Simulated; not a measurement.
# V_Al-H2 (−1) in a 64-atom cell of AlAs (F-43m), part 2 of 2

How does the lattice of AlAs (F-43m) respond to V_Al-H2 at charge −1, and which states lie at the filling edge? The model is a cell of 64 host atoms with 1 Al taken out and 2 H put in.

Plane-wave PAW DFT, PBE; relaxation and single points of a defect supercell at fixed charge in a uniform background.

So far. Step 2 (Relaxation, PBE): Neighbours of the added atoms: H64: As8 1.52, H65 2.08, As46 2.90 Å; H65: As31 1.52, H64 2.08, As53 2.90 Å.

## (3) Levels and charges at this geometry

Level of this step: plane-wave PAW DFT, PBE; single point of a charged defect supercell on the structure relaxed with PBE.

Defect states can disperse in a cell of this size, so the energy is taken again at a 2×2×2 shifted mesh, on the relaxed structure. This run also reports how far each state near the gap is spread.

The sampling is now a 2×2×2 shifted mesh.

Contents of qm1.point/input.yaml:

```yaml
crystal:
  checkpoint: "../qm1.relax_smeared.run"
  host: checkpoint
total_charge: -1
basis:
  ecutwfc: 420
  xc_grid: 2
hamiltonian:
  xc: pbe
kpoints:
  mp_grid: { grid: [2, 2, 2], shift: [0.5, 0.5, 0.5] }
scf:
  occupations: { method: fermi_dirac, width: 0.01 }
  max_iter: 60
output:
  forces: true
  eigenvalues: true
  charged_corrections:
    epsilon: 9.5
    static_epsilon: 11.56
    defect_position: [0.5, 0.5, 0.5]
  eigenstates: { localisation: true }
  populations: true
  band_densities: [{ bands: [v1, v1] }, { bands: [c1, c1] }]
  write_density: true
  write_potential: true
  volumetric_format: npy
checkpoint:
  read: "../qm1.relax_smeared.run"
  write: "../qm1.point.run"
  compress: false
  write_wavefunctions: false
  write_every: 100000
```

The run is started by

```bash
dft run input.yaml --threads 4 --pin off --max-ram 7536MiB --backend cpu --events-out ev --progress --plain --runs-dir out
```

Numbers of over 12 decimals in the logs are rounded to 6 here.

The log of the run:

```text
[...]
crystal.checkpoint: the structure is that of <dir>, a `relax` run, at its step 7: its result, under pbe at a charge of -1 e; 65 atoms read, 0 with a starting moment; crystal.structure_sha256 for this input is
[...]
Crystal: 65 atoms, lattice volume = 1503.393 Å³
Basis set: ecut = 420 eV, 29423 PW (Γ), exchange–correlation on 160×160×160 points (8 copies of the dense FFT grid, shifted against one another)
Bands: 353, of which v1, the nominal top of the filled ones, is band 288 counted from 1 (287 counted from 0)
Symmetry: 1 space group operations
[...]
k-points: 4 of 8 (time reversal used)
[...]
iter 1 solved again at ethr=1.78e-5 eV; its pass at ethr=3.10e-3 eV (dr2=1.03e-1 eV) is discarded
[...]
SCF iter   7: F=-172113.018311 eV  HF=-172113.018311 eV  |F-HF|=1.76e-8  |Δ(HF+E_count)|=   2.97e-6  Δρ=1.84e-6  dr2=7.45e-8  ethr=1.74e-11  ⟨swp⟩=9.5  Hψ=8943  notcnv=0
SCF 1 converged in 7 iterations: F = -172113.018311 eV  dr2 = 7.45e-8
[...]
SCF converged after 7 iterations
Free energy (F): -172113.018311 eV
[...]
Internal energy: -172113.018311 eV  (E = F + TS)
E sigma→0 (E₀):  -172113.018311 eV
Fermi energy:    6.967180 eV
[...]
--- Forces (eV/Å), atoms counted from 1 ---
  atom   1  Al    -0.00061317     0.00010433     0.00017986
  atom   2  Al     0.01080724    -0.00028896     0.00000298
  [... 5 atoms left out ...]
  atom   8  As    -0.02056388    -0.00487482     0.00443075
  [... 22 atoms left out ...]
  atom  31  As    -0.02052102     0.00611247    -0.00517712
  [... 12 atoms left out ...]
  atom  44  Al     0.01166642     0.00133001     0.00917871
  [... 1 atom left out ...]
  atom  46  As    -0.05454253    -0.10065113    -0.09986956
  [... 4 atoms left out ...]
  atom  51  Al     0.01260584    -0.00986660    -0.00194864
  [... 1 atom left out ...]
  atom  53  As    -0.05465411     0.10055791     0.09999837
  [... 4 atoms left out ...]
  atom  58  Al     0.01245034     0.00987453     0.00183859
  atom  59  Al     0.01187663    -0.00135122    -0.00930433
  [... 4 atoms left out ...]
  atom  64  H      0.10420372     0.09102174    -0.09161835
  atom  65  H      0.10391800    -0.09140335     0.09209349
  max |Σ_I F_I| component: 1.35e-5 eV/Å
--- Charged-cell corrections in eV (Makov–Payne, q = -1.000 e, ε = 9.500 of the electrons, 11.560 with the ions) ---
[...]
E_corr1          = +0.187706  (monopole, q²α_M/2εL)
  F Makov-Payne    = n/a  (the rows are of the electrons' constant alone; dft place-levels tells what screens the charge)
[...]
--- Band table (eV) ---
[...]
[... further k-points left out ...]
--- Löwdin populations: 65 sites ---
  site symbol       q [e]
     0     Al      2.6200
     1     Al      2.6217
  [... 5 atoms left out ...]
     7     As     15.1671
  [... 22 atoms left out ...]
    30     As     15.1671
  [... 12 atoms left out ...]
    43     Al      2.6310
  [... 1 atom left out ...]
    45     As     15.4348
  [... 4 atoms left out ...]
    50     Al      2.6310
  [... 1 atom left out ...]
    52     As     15.4348
  [... 4 atoms left out ...]
    57     Al      2.6310
    58     Al      2.6310
  [... 4 atoms left out ...]
    63      H      0.9546
    64      H      0.9545
  spilling = 0.002949 (of n_electrons = 576.000000)
--- Band densities, each state counted as filled ---
  window                                       electrons  max residual (eV)  cut levels
  bands: [v1, v1]                               2.000000             3.5e-9           0
  bands: [c1, c1]                               2.000000             1.4e-4           0
```

Wall time 4.6 min (4 threads of Arm Neoverse N1, shared host); peak memory 5.1 GiB; 18 min of CPU time.

In the SCF lines HF is the Harris–Foulkes energy and dr2 the Hartree energy of the density residual, in eV; the loop may stop once dr2 is under the threshold and the program's other checks hold. Hψ counts applications of the Hamiltonian.

Under PBE at a 2×2×2 shifted mesh the largest force component on this structure is 0.10 eV/Å, so it isn't at rest in these settings.

From eigenstates.tsv, first k-point; energies on the run's zero. The participation number counts the atoms that a state is spread over, of 65; bands count from 0.

```csv
spin,band,energy (eV),occupation,participation,largest share on,share
both,282,5.290,2.00,40.2,As22,0.05
both,283,5.422,2.00,44.8,As40,0.04
both,284,5.478,2.00,32.5,As46,0.09
both,285,5.622,2.00,44.5,As60,0.04
both,286,5.754,2.00,42.1,As46,0.07
both,287,6.160,2.00,9.1,As46,0.22
both,288,7.780,0.00,58.5,Al1,0.03
both,289,7.806,0.00,57.9,Al10,0.03
both,290,7.855,0.00,58.0,Al4,0.03
both,291,8.008,0.00,57.5,Al12,0.03
both,292,8.378,0.00,57.8,Al57,0.04
```

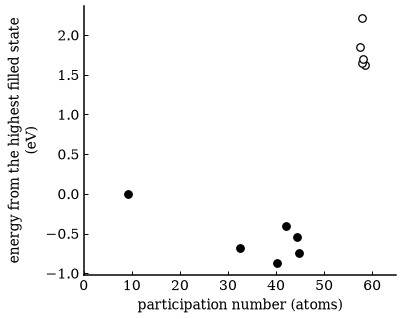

States next to the filling edge at the first k-point: energy against spread. Filled marks are occupied, open marks empty.

Under PBE at the first k-point of a 2×2×2 shifted mesh, the highest filled state is spread over 9 of 65 atoms, and the lowest empty one, 1.62 eV above it, is spread over 58 of 65 atoms.

Löwdin populations of the atoms near the centre, and their excess over far atoms of the same element, which can also hold differences between inequivalent host sites (the log counts sites from 0):

```csv
atom,distance from the centre (Å),electrons,excess
H65,1.22,0.955,-
H64,1.23,0.955,-
As53,2.29,15.435,0.081
As46,2.29,15.435,0.081
As31,2.73,15.167,-0.187
As8,2.74,15.167,-0.187
Al59,3.96,2.631,0.010
Al58,3.96,2.631,0.010
```

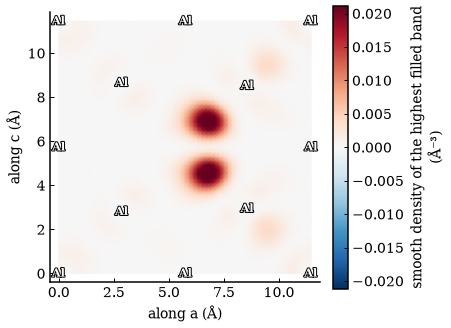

Smooth density of the highest filled band in the ac plane at fractional y = 0.500, through the centre, with atoms of Al within 0.45 Å of it.

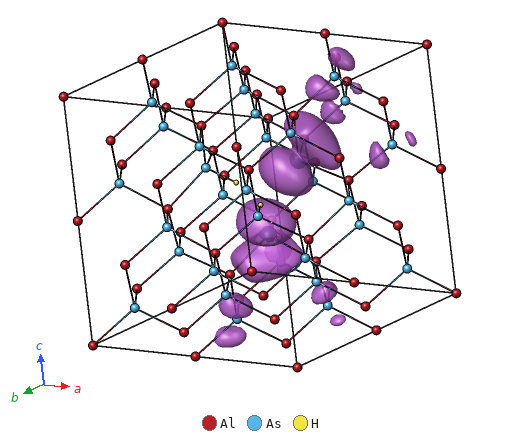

Surfaces of smooth density of the highest filled band = ±0.01 Å⁻³, which hold about 50 % of the integral of its size. The two colours are the two signs. Bonds to atoms that aren't drawn are left out.

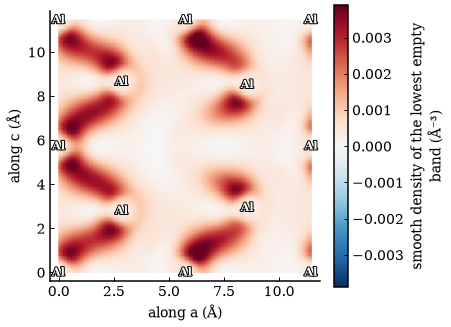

Smooth density of the lowest empty band in the ac plane at fractional y = 0.500, through the centre, with atoms of Al within 0.45 Å of it.

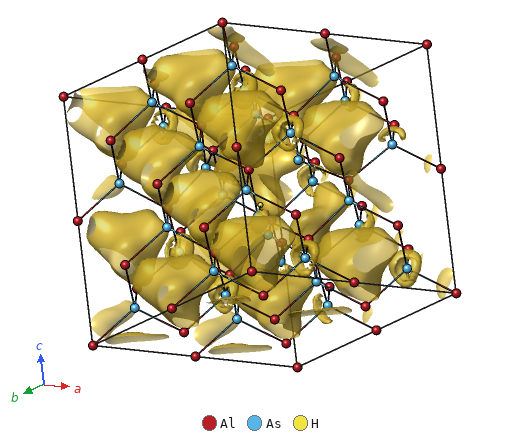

Surfaces of smooth density of the lowest empty band = ±0.0027 Å⁻³, which hold about 50 % of the integral of its size. The two colours are the two signs. Bonds to atoms that aren't drawn are left out.

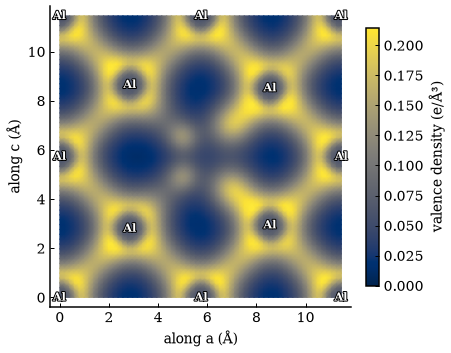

Valence density in the ac plane at fractional y = 0.500, through the centre, with atoms of Al within 0.45 Å of it. It is the smooth field of the valence electrons, not physical close to the nuclei.

From the caveats of place-levels on the PBE run of this state at a 2×2×2 shifted mesh, each cut to its opening words:

- charge −1: it parts from the run at its places by a charge that spreads by about 3 Å along one vector (2 Å or more is wide), by its potential at epsilon 9.5, taken for [...]
- charge −1: its displacements don't fall off away from the defect: farther atoms stand 0.019 Å off the host's places

## (4) Results

| Item | Value |
| --- | --- |
| charge | −1 |
| total moment | none, the run has no spin polarisation |
| energy gained in the first finished relaxation of this state as set up | 1.36 eV, from the start as set up |
| largest displacement from the places given at the start | 0.30 Å |
| atoms nearest to the centre | H 1.22, H 1.23, As 2.29, As 2.29, As 2.73, As 2.74 Å |
| highest filled state at the first k-point | spread over 9 of 65 atoms |
| lowest empty state at the first k-point | 1.62 eV above it, spread over 58 of 65 atoms |

**Reading.** At charge −1 the cell relaxes by 1.36 eV from its start (a figure that depends in part on that start) in its first finished relaxation; after the last one (PBE) atoms stand up to 0.30 Å from the places given at the start; at the first k-point the highest filled state is spread over 9 of 65 atoms and the lowest empty one lies 1.62 eV above it. place-levels (PBE) holds charge −1 at 0 μB, and puts (0/−1) at 0.35 eV above the valence top, with a gap of 1.50 eV. The energy fell by 1.360 eV from the randomly displaced start; against the sites as typed, H65 ends farthest off, by 0.30 Å, once the mean shift is taken out. Against a neutral run at the same places, place-levels reads the difference in charge as wide (3.02 Å where it is widest against the cell, wide from 1.98 Å); the carrier so read can be that of either run. What this leaves open: PBE makes the gap too small and tends to spread out bound carriers; force components of up to 0.10 eV/Å remain in a run at the final settings.

[Logs are printed without paths, hosts, clocks, repeated set-up lines and the standing remarks that a program may print on its own settings, such as how far it seeks lower states.]

[Hosts, paths, dates, database ids (printed as entryN), source tags and the programs' standing remarks are cut or masked in the printed files.]

[A defect's name tells the site on which it was built; relaxed atoms can leave that site.]

[For some hosts the program warned that the k-mesh of the response run may be too coarse for force constants and the static dielectric constant; such warnings are not shown here.]
